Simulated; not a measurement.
**G0W0 on several functionals: CsGeBr3 (R3m)**

How much of the starting functional survives in the G0W0 gap of CsGeBr3 (R3m)?

Main program and level: unnamed code; G0W0 on several functionals, plane waves, PAW.

In doubt: masses and optical values from hybrid runs of this build are listed as unsure (steps 3, 4), which bears on the screening that GW takes from such a start.

### 1. The starting structure

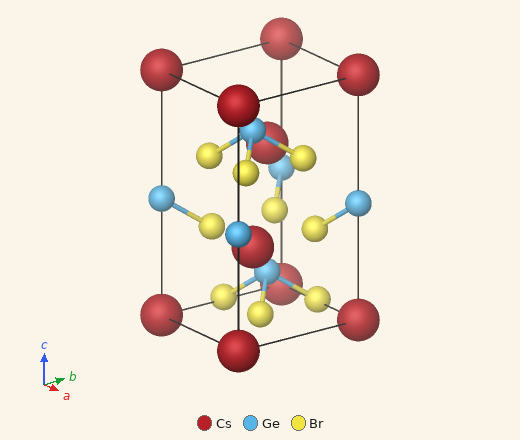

Start, viewed slightly off an axis; caesium red, germanium blue, bromine yellow. This picture shows the conventional cell, with its axes. Bonds to atoms that aren't drawn are left out. Some periodic images of atoms are drawn too.

The cell and positions are those that the Materials Project relaxed with its own functionals (PBE, PBE+U or r2SCAN), kept fixed. Spin-orbit coupling is left out unless a step names it. The default PAW set here is soft_2. Its files were made with PBE.

### 2. G0W0 on PBE

Now the one-shot GW correction: screening in the RPA, then the self-energy of the levels asked for.

This step: G0W0 on PBE, plane waves, PAW.

File input.yaml:

```yaml
crystal:
  lattice:
    - [3.9692828316, 2.2916665113, 3.3349688208]
    - [-3.9692828316, 2.2916665113, 3.3349688208]
    - [0.0, -4.5833330226, 3.3349688208]
  atoms:
    - { symbol: Cs, position: [0.00130404, 0.00130404, 0.00130404] }
    - { symbol: Ge, position: [0.47708291, 0.47708291, 0.47708291] }
    - { symbol: Br, position: [0.02866813, 0.50547246, 0.50547246] }
    - { symbol: Br, position: [0.50547246, 0.50547246, 0.02866813] }
    - { symbol: Br, position: [0.50547246, 0.02866813, 0.50547246] }
kpoints:
  mp_grid: { grid: [4, 4, 4] }
hamiltonian:
  xc: pbe
scf:
  occupations: { method: fixed }
gw:
  n_empty_bands: 998
  ecut_chi: 180.0
  qp_bands: [v2, c2]
  qp_kpoints: band_edges
  screening: { model: contour_deformation }
```

Launch:

```bash
dft run input.yaml --threads 3 --pin off --max-ram 64512MiB --backend cuda --events-out ev --progress --plain --runs-dir out --devices 1 --max-vram 24GiB  # rebuilt from the run's record
```

Numbers of over 12 decimals in the logs are rounded to 6 here.

What it wrote:

```text
GPUs: using 1 of 1 available (devices: 1).
Engine: dft, x86_64-unknown-linux-gnu
Pseudopotentials: kind: paw
Pseudopotential: Cs, paw, valence charge 9, recommended cutoff 420 eV (normal), Cs.paw
Pseudopotential: Ge, paw, valence charge 14, recommended cutoff 420 eV (normal), Ge.paw
Pseudopotential: Br, paw, valence charge 7, recommended cutoff 420 eV (normal), Br.paw
Functional definition: PBE
  parameter kappa = 0.804
  parameter beta = 0.066725
  exchange = pbe_x(kappa = kappa, mu = beta*pi^2/3)
  correlation = pbe_c(beta = beta)
device memory: the entry about to start is reckoned to put 1.2 GiB on a device that reports 77.8 GiB free (of which the cap on the GPU budget leaves the run 24.0 GiB)
GPU FFT provider: cuFFT
GPU libraries: cuBLAS 13.8.2, cuFFT 12.4.0, cuSOLVER 12.3.4
Crystal: 5 atoms, lattice volume = 182.015 Å³
Basis set: ecut = 420 eV, 3569 PW (Γ)
Bands: 27, of which v1, the nominal top of the filled ones, is band 22 counted from 1 (21 counted from 0)
Symmetry: 6 space group operations
Space group: R3m (ITA 160), of the structure as read, at distance tolerance 5.7e-5 Å
k-points: 13 of 64 (time reversal used)
Non-local potential: Cs, projectors of the file, l = 0: 3, l = 1: 2, l = 2: 2, l = 3: 2
Non-local potential: Ge, projectors of the file, l = 0: 2, l = 1: 2, l = 2: 3, l = 3: 1
Non-local potential: Br, projectors of the file, l = 0: 2, l = 1: 2, l = 2: 2
PAW form: soft (Blöchl's): semilocal exchange-correlation on the pseudo side does not see the compensation charge
PAW one-centre angular grid: Cs, 194 points (default); XC on 64 Gauss nodes
PAW one-centre angular grid: Ge, 590 points (default); XC on 64 Gauss nodes
PAW one-centre angular grid: Br, 110 points (default); XC on 64 Gauss nodes
Initial density: superposition of atomic densities (neutral atoms: chi_scale 0, normalization atom), corrected by the library's trained network
Initial wavefunctions: pseudopotential atomic-orbital guess
GPU buffer pool allocated for 64000 grid points (all kernels)
GPU transforms: local potential and band sums: pruned to the plane-wave sphere, on 40×40×40
Functional: x = pbe(κ = 0.804, μ = 0.219515), c = pbe(β = 0.066725)
SCF iter   1: F=—  HF=-18320.941313 eV  |F-HF|=—  |Δ(HF+E_count)|=         —  Δρ=1.08e-3  dr2=2.93e-3  ethr=1.77e-3  ⟨swp⟩=5.8  Hψ=1457  notcnv=0  defer=34
preconditioner: auto → Resta (q_TF=auto, 2.153 Å⁻¹)  ε∞=3.3  [insulator: Δε(μ)=1.226 eV  Ē_g=10.367 eV  n_scr=26 (ndim 8)  ℏωp=15.6 eV  f_vac=0.040  ε∞_Penn≈3.3]
SCF iter   2: F=—  HF=-18320.941339 eV  |F-HF|=—  |Δ(HF+E_count)|=   2.60e-5  Δρ=4.94e-4  dr2=3.50e-4  ethr=6.65e-6  ⟨swp⟩=3.2  Hψ=845  notcnv=0  defer=38
SCF iter   3: F=—  HF=-18320.941495 eV  |F-HF|=—  |Δ(HF+E_count)|=   1.57e-4  Δρ=1.50e-4  dr2=2.90e-5  ethr=7.95e-7  ⟨swp⟩=2.2  Hψ=610  notcnv=0  defer=36
SCF iter   4: F=—  HF=-18320.941527 eV  |F-HF|=—  |Δ(HF+E_count)|=   3.23e-5  Δρ=3.53e-5  dr2=2.44e-6  ethr=6.58e-8  ⟨swp⟩=2.0  Hψ=637  notcnv=0  defer=34
SCF iter   5: F=—  HF=-18320.941529 eV  |F-HF|=—  |Δ(HF+E_count)|=   1.94e-6  Δρ=1.32e-5  dr2=4.03e-7  ethr=5.55e-9  ⟨swp⟩=2.0  Hψ=624  notcnv=0  defer=34
SCF iter   6: F=-18320.941530 eV  HF=-18320.941530 eV  |F-HF|=2.96e-8  |Δ(HF+E_count)|=   3.19e-7  Δρ=3.60e-6  dr2=2.65e-8  ethr=2.27e-10  ⟨swp⟩=11.4  Hψ=1633  notcnv=0
SCF 1 converged in 6 iterations: F = -18320.941530 eV  dr2 = 2.65e-8
  greatest PAW one-centre occupation: 0.998 electrons in one spin orbital (limit 2), on the Ge atom at site 1 (counted from 0), in its partial waves of l = 2
device memory: the entry about to start is reckoned to put 1.2 GiB (of the 1.4 GiB reckoned in all, the device holds 0.1 GiB already) on a device that reports 77.3 GiB free (of which the cap on the GPU budget leaves the run 23.9 GiB)
NSCF: frozen V_eff on 13 k-points, pencils in batches of 32, up to order 108
the band table was solved once the SCF had ended and its energy, with any forces and stress, was formed, with the checks that follow a solve (1646 applications of the Hamiltonian). They found nothing against the state; the energy, forces and stress were not computed again (output.eigenvalues in the input reference)
device memory: the entry about to start is reckoned to put 12.7 GiB on a device that reports 74.8 GiB free (of which the cap on the GPU budget leaves the run 24.0 GiB)
NSCF: frozen V_eff on 13 k-points
G₀W₀ screening: q 1/13
[... further progress lines ...]
device memory: the entry about to start is reckoned to put 0.6 GiB on a device that reports 65.4 GiB free (of which the cap on the GPU budget leaves the run 24.0 GiB)
NSCF: frozen V_eff on 1 k-points
device memory: the entry about to start is reckoned to put 0.6 GiB on a device that reports 65.4 GiB free (of which the cap on the GPU budget leaves the run 24.0 GiB)
NSCF: frozen V_eff on 1 k-points
device memory: the entry about to start is reckoned to put 0.6 GiB on a device that reports 65.4 GiB free (of which the cap on the GPU budget leaves the run 24.0 GiB)
NSCF: frozen V_eff on 1 k-points
SCF converged after 6 iterations
Free energy (F): -18320.941530 eV
Harris-Foulkes:  -18320.941530 eV  (|F-HF|=2.96e-8)
Internal energy: -18320.941530 eV  (E = F + TS)
E sigma→0 (E₀):  -18320.941530 eV
Fermi energy:    4.020976 eV
--- Per-component energies (eV) ---
  E_band       = -321.967600
  E_kinetic    = 651.013254
  E_local      = -4109.473094  (includes V_loc(G=0)·N_el)
  E_nonlocal   = 654.228344
  E_hartree    = 1670.036219
  E_xc         = -1042.898560
  E_vxc        = -500.743484  (∫ρ·V_xc dr)
  E_paw        = -13820.436261  (= ΣΔE_a)
  E_vpaw       = -357.063031  (= ΣTr[D̂ρ^β])
  E_aug_tail   = 0.000284  (compensation charges beyond the density's cutoff)
  E_ewald      = -2323.411715
  E_smearing   = -0.000000  (= −TS)
  E_closure    = 0.000000  (closes the sum)
  Σ components = -18320.941530   (vs F -18320.941530, Δ=0.00e0)
--- Band table (eV; the first three rows and the last of 13) ---
  k-point 0: bands = [... 18 lower, 1.6646, 1.7952, 1.7952, 1.8502, 7.0819, 7.9392, 7.9392, 8.1683, ... 1 higher]
  k-point 1: bands = [... 18 lower, 1.6043, 1.6057, 1.7252, 1.9649, 7.6248, 7.7559, 8.3704, 8.4190, ... 1 higher]
  k-point 2: bands = [... 18 lower, 1.5365, 1.5388, 1.6598, 2.4388, 6.1924, 8.5539, 8.6794, 8.9903, ... 1 higher]
  k-point 12: bands = [... 18 lower, 2.1484, 2.1484, 2.1643, 4.0210, 5.2329, 5.4342, 5.4342, 8.5895, ... 1 higher]
--- G₀W₀: contour deformation, 7 samples at zero and on the imaginary axis and 2 off it, 64 q-points, 998 empty bands' worth ---
  eigenvalues of the whole cell's RPA ε∞ on this k-mesh (on a slab, of 1 + 4πα/V) = 5.7690, 5.7690, 6.0581; static W/v taken at q = 0 is 0.170528
  gw.qp_kpoints: band_edges: 4 of 13 stored k-points solved, in 1 pass; an edge of the gap read off the rows below is read off those points alone
    valence top: of the k-points left out ik 11 came nearest to being solved in a further pass, in band 22 (counted from 1, as in the quasiparticle table): it holds the edge there only if its correction is more favourable than any solved in that band by at least 1.138 eV; those differ by 0.338 eV
    conduction bottom: of the k-points left out ik 8 came nearest to being solved in a further pass, in band 23 (counted from 1, as in the quasiparticle table): it holds the edge there only if its correction is more favourable than any solved in that band by at least 0.512 eV; those differ by 0.074 eV
  `?` marks the rows in doubt; gw_qp.tsv's column doubts and the gw_qp event give each row's grounds
    ik  band        ε_KS         Σx   Σc(E_QP)       V_xc       Z   E_QP_lin       E_QP  E_QP is
     0    21      1.7952   -19.4744     2.5548   -15.7470  0.7335     0.5086     0.6226  root ?
     0    22      1.8502   -19.2747     2.5070   -15.6193  0.7304     0.6033     0.7018  root
     0    23      7.0819    -4.1310    -3.4648    -7.7854  0.8114     7.2723     7.2715  root
     0    24      7.9392    -3.6413    -3.4424    -7.3663  0.8102     8.2238     8.2217  root
     6    21      2.1440   -19.6976     2.5109   -15.9381  0.7362     0.8322     0.8954  root ?
     6    22      3.2522   -18.0832     0.9819   -16.2295  0.7506     2.3523     2.3804  root
     6    23      5.7290    -8.8016    -3.6452   -12.7109  0.7647     5.9948     5.9930  root
     6    24      5.9021    -8.6910    -3.6731   -12.6258  0.7621     6.1656     6.1638  root
    10    21      2.1520   -19.7215     2.5092   -15.9634  0.7362     0.8403     0.9031  root ?
    10    22      3.4368   -17.6966     0.7886   -16.0720  0.7528     2.5767     2.6009  root
    10    23      5.5208    -8.7183    -3.5735   -12.5446  0.7675     5.7752     5.7736  root
    10    24      5.6766    -8.5176    -3.5924   -12.3576  0.7656     5.9257     5.9241  root
    12    21      2.1643   -19.7570     2.5088   -15.9931  0.7364     0.8492     0.9091  root ?
    12    22      4.0210   -17.9240     0.5364   -16.5773  0.7568     3.1901     3.2108  root
    12    23      5.2329    -8.4956    -3.5148   -12.2568  0.7712     5.4808     5.4794  root
    12    24      5.4342    -8.1714    -3.5338   -11.9441  0.7694     5.6746     5.6732  root
```

Elapsed: 59 s, on 1 × NVIDIA H100 80GB HBM3 (shared by 3 runs) with 3 threads of AMD EPYC 7R13 (Zen 3), shared host; peak memory 4.2 GiB; 1.7 min of CPU time.

Numbers from this step:

| Property | Result |
| --- | --- |
| bands summed | 1020 |
| RPA ε∞ on this mesh (eigenvalues) | 5.769, 5.769, 6.058 |
| plane waves in the screening matrix | 1009 |
| q-points in the mesh | 64 |
| G0W0 gap on the mesh | 2.269 eV |
| k of the valence top | -0.5, -0.5, -0.5 |
| k of the conduction bottom | -0.5, -0.5, -0.5 |
| starting gap on the mesh | 1.212 eV |
| Z at the valence top | 0.7568 |
| Z at the conduction bottom | 0.7712 |
| least direct G0W0 gap on the computed points | 2.269 eV |

The gap on the mesh goes from 1.21 eV to 2.27 eV, a correction of +1.06 eV. Between the two edge states, bare exchange in place of the xc potential would open the gap by 5.11 eV, and correlation takes back 4.05 eV.

### 3. G0W0 on HSE06

One-shot GW remembers its start. Another functional's orbitals and levels show by how much.

This step: G0W0 on HSE06, plane waves, PAW.

input.yaml: that of step 2 with these lines changed.

```diff
@@ -14,3 +14,3 @@
 hamiltonian:
-  xc: pbe
+  xc: hse06
 scf:
```

What it wrote:

```text
GPUs: using 1 of 1 available (devices: 1).
[...]
davidson cushion auto → on  (no smearing: the cushion is to keep the highest requested band from converging to the state above it; pin scf.eigensolver.cushion to override)
[...]
GPU FFT provider: cuFFT
GPU libraries: cuBLAS 13.8.2, cuFFT 12.4.0, cuSOLVER 12.3.4
Crystal: 5 atoms, lattice volume = 182.015 Å³
Basis set: ecut = 420 eV, 3569 PW (Γ)
Bands: 27, of which v1, the nominal top of the filled ones, is band 22 counted from 1 (21 counted from 0)
Symmetry: 6 space group operations
[...]
k-points: 13 of 64 (time reversal used)
[...]
GPU buffer pool allocated for 64000 grid points (all kernels)
[...]
SCF iter   1: F=—  HF=-18320.928367 eV  |F-HF|=—  |Δ(HF+E_count)|=         —  Δρ=1.28e-3  dr2=3.48e-3  ethr=1.77e-3  ⟨swp⟩=12.3  Hψ=1704  notcnv=0
[...]
SCF iter   3: F=-18320.929421 eV  HF=-18320.929367 eV  |F-HF|=5.43e-5  |Δ(HF+E_count)|=   9.01e-5  Δρ=2.35e-4  dr2=5.05e-5  ethr=7.36e-7  ⟨swp⟩=3.5  Hψ=972  notcnv=0  defer=2
SCF 1 stopped early in 3 iterations: F = -18320.929421 eV  dr2 = 5.05e-5
[...]
GPU FFT provider: cuFFT
GPU libraries: cuBLAS 13.8.2, cuFFT 12.4.0, cuSOLVER 12.3.4
[...]
GPU buffer pool allocated for 64000 grid points (all kernels)
[...]
E sigma→0 (E₀):  -18332.392684 eV
Fermi energy:    3.659398 eV
[...]
--- Band table (eV; the first three rows and the last of 13) ---
  k-point 0: bands = [... 18 lower, 0.7824, 0.9581, 0.9581, 1.0309, 7.3942, 8.2453]
  k-point 1: bands = [... 18 lower, 0.7265, 0.7556, 0.8796, 1.2289, 8.0082, 8.1147]
  k-point 2: bands = [... 18 lower, 0.6622, 0.6728, 0.8066, 1.8504, 6.4910, 8.9329]
  k-point 12: bands = [... 18 lower, 1.3125, 1.3125, 1.3243, 3.6594, 5.4783, 5.6745]
  guard bands above this table: 3 of the run's 27 bands. The solve was not asked for them (output.publish_guard_bands: true or output.eigenvalues: true publishes all)
[...]
bands read: the sum over 1020 bands ends inside a degenerate multiplet in 1 slot, whose members it reads at an even weight; the widest, k=12: bands 1020 to 1021 (counted from 1) at 1/2 each
[...]
0    21      0.9581   -19.4998     2.0894   -16.6170  0.7712     0.1501     0.1649  root
     0    22      1.0309   -19.2537     2.0549   -16.4337  0.7677     0.2517     0.2658  root
     0    23      7.3942    -4.0382    -3.2874    -7.4348  0.8387     7.5036     7.5034  root
     0    24      8.2453    -3.4892    -3.2294    -6.9057  0.8385     8.4329     8.4324  root
     3    21      1.0523   -19.5068     2.1139   -16.5852  0.7718     0.2294     0.2447  root
     3    22      1.4395   -18.0945     1.4782   -15.9250  0.7721     0.7371     0.7482  root
     3    23      7.8310    -8.8137    -3.9168   -12.9118  0.7809     8.0130     8.0122  root
     3    24      7.9099    -8.9820    -3.9937   -13.1532  0.7721     8.0883     8.0875  root
[...]
12    21      1.3243   -19.7633     2.1082   -16.8395  0.7735     0.4938     0.5088  root
    12    22      3.6594   -17.8441     0.4306   -16.7508  0.7912     2.9900     2.9967  root
    12    23      5.4783    -8.2822    -3.4010   -11.8715  0.8037     5.6670     5.6665  root
    12    24      5.6745    -7.8701    -3.4085   -11.4586  0.8018     5.8550     5.8545  root
[key lines of the parts left out:]
Free energy (F): -18332.392684 eV
```

Run time: 2.4 min. Hardware: 1 × NVIDIA H100 80GB HBM3 (shared by 3 runs) with 3 threads; peak memory 4.6 GiB.

This step gave:

```
bands summed                                 : 1020
RPA ε∞ on this mesh (eigenvalues)            : 4.310, 4.310, 4.324
plane waves in the screening matrix          : 1009
q-points in the mesh                         : 64
G0W0 gap on the mesh                         : 2.670 eV
k of the valence top                         : -0.5, -0.5, -0.5
k of the conduction bottom                   : -0.5, -0.5, -0.5
starting gap on the mesh                     : 1.819 eV
Z at the valence top                         : 0.7912
Z at the conduction bottom                   : 0.8037
least direct G0W0 gap on the computed points : 2.670 eV
```

Against the run with 4×4×4 mesh, 998 empty bands, screening to 180 eV on PBE, the gap moves by +0.40 eV, while the start moved by +0.61 eV.

### 4. G0W0 on PBE0

This step: G0W0 on PBE0, plane waves, PAW.

input.yaml: that of step 3 with these lines changed.

```diff
@@ -14,3 +14,3 @@
 hamiltonian:
-  xc: hse06
+  xc: pbe0
 scf:
```

What it wrote:

```text
GPUs: using 1 of 1 available (devices: 1).
[...]
GPU FFT provider: cuFFT
GPU libraries: cuBLAS 13.8.2, cuFFT 12.4.0, cuSOLVER 12.3.4
Crystal: 5 atoms, lattice volume = 182.015 Å³
Basis set: ecut = 420 eV, 3569 PW (Γ)
Bands: 27, of which v1, the nominal top of the filled ones, is band 22 counted from 1 (21 counted from 0)
Symmetry: 6 space group operations
[...]
k-points: 13 of 64 (time reversal used)
[...]
3    23      8.1878    -8.7740    -3.7763   -12.5125  0.8025     8.1499     8.1499  root
     3    24      8.2725    -8.9649    -3.8482   -12.7742  0.7950     8.2335     8.2335  root
[...]
12    21      0.9436   -19.7600     1.9402   -17.2135  0.7927     0.3317     0.3373  root
    12    22      3.3346   -17.8718     0.3536   -17.0708  0.8094     2.8852     2.8872  root
    12    23      5.7951    -8.2606    -3.3019   -11.5404  0.8209     5.7730     5.7730  root
    12    24      5.9969    -7.8519    -3.3053   -11.1250  0.8192     5.9648     5.9648  root
[key lines of the parts left out:]
Free energy (F): -18331.126454 eV
Fermi energy:    3.334562 eV
```

The job ended after 2.4 min (1 × NVIDIA H100 80GB HBM3 (shared by 3 runs) with 3 threads; peak memory 4.5 GiB).

Numbers from this step:

```
bands summed                                 : 1020
RPA ε∞ on this mesh (eigenvalues)            : 3.739, 3.781, 3.781
plane waves in the screening matrix          : 1009
G0W0 gap on the mesh                         : 2.886 eV
k of the valence top                         : -0.5, -0.5, -0.5
k of the conduction bottom                   : -0.5, -0.5, -0.5
starting gap on the mesh                     : 2.461 eV
least direct G0W0 gap on the computed points : 2.886 eV
```

Against the run with 4×4×4 mesh, 998 empty bands, screening to 180 eV on HSE06, the gap moves by +0.22 eV, while the start moved by +0.64 eV.

### 5. The starts together

All on the 4×4×4 mesh with 998 empty bands and screening to 180 eV. Times are wall times on 1 × NVIDIA H100 80GB HBM3 (shared by 3 runs) with 3 threads of AMD EPYC 7R13 (Zen 3), shared host, good to a factor of about two.

```csv
start,starting gap (eV),shift (eV),G0W0 gap (eV),RPA ε∞ (harmonic mean),"Z (valence, conduction)",time
PBE,1.21,+1.06,2.27,5.86,"0.76, 0.77",59 s
HSE06,1.82,+0.85,2.67,4.31,"0.79, 0.80",2.4 min
PBE0,2.46,+0.43,2.89,3.77,"0.81, 0.82",2.4 min
```

The parts of the quasiparticle energy at the two band edges (eV; QP = start + Σx + Σc − Vxc):

```csv
run,edge,start,Σx,Σc,Vxc,Z,QP
PBE,valence top,4.02,-17.92,0.54,-16.58,0.76,3.21
PBE,conduction bottom,5.23,-8.50,-3.51,-12.26,0.77,5.48
HSE06,valence top,3.66,-17.84,0.43,-16.75,0.79,3.00
HSE06,conduction bottom,5.48,-8.28,-3.40,-11.87,0.80,5.67
PBE0,valence top,3.33,-17.87,0.35,-17.07,0.81,2.89
PBE0,conduction bottom,5.80,-8.26,-3.30,-11.54,0.82,5.77
```

For a hybrid start, Vxc holds its share of exact exchange.

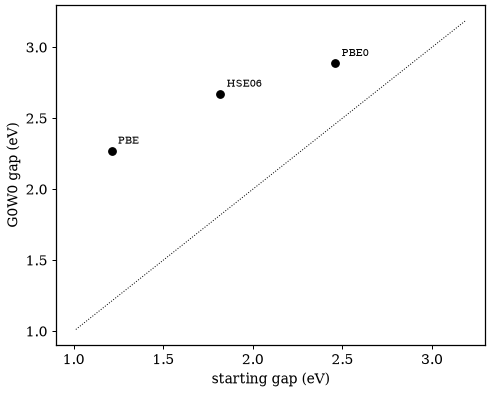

G0W0 gap against starting gap; on the dotted line the correction would vanish.

### 6. What came out

```json
{"G0W0@PBE": "2.27 eV (start 1.21 eV)", "G0W0@HSE06": "2.67 eV (start 1.82 eV)", "G0W0@PBE0": "2.89 eV (start 2.46 eV)", "known limits": "not at the basis limit; no spin-orbit coupling"}
```

**Reading.** The starting gaps span 1.25 eV and the G0W0 gaps 0.62 eV. Between PBE and PBE0, 0.62 eV of the 1.25 eV survives, 49 %. PBE0 screens less than PBE (ε∞ 3.77 against 5.86). Of the 0.62 eV by which its G0W0 gap is higher, the correlation part gives +0.40 eV, and exchange with the one-particle terms, which follow the orbitals, +0.22 eV. The smallest correction, +0.43 eV, is on PBE0, the start nearest to reproducing itself. Bands and cutoff are finite, so the gap is not at the basis limit. The miss can reach some tenths of an eV and take either sign; the mesh is an error of its own. The program warns that the mesh is coarse for exact exchange, which bears on the hybrid start's gap. The many-body steps are scalar-relativistic: spin-orbit coupling is not in them.

[Paths, hosts, dates, memory and timing lines, banners, echoed tables and standing remarks are left out of the program output.]

[Logs are printed without paths, hosts, clocks, repeated set-up lines and the standing remarks that a program may print on its own settings, such as how far it seeks lower states.]

[Runs of the session that timed out or met a known fault of the program may be left out.]

[Cells called generated may have been cut or substituted from an entry of the Crystallography Open Database or the Materials Project.]

[Hosts, paths, dates, database ids (printed as entryN), source tags and the programs' standing remarks are cut or masked in the printed files.]
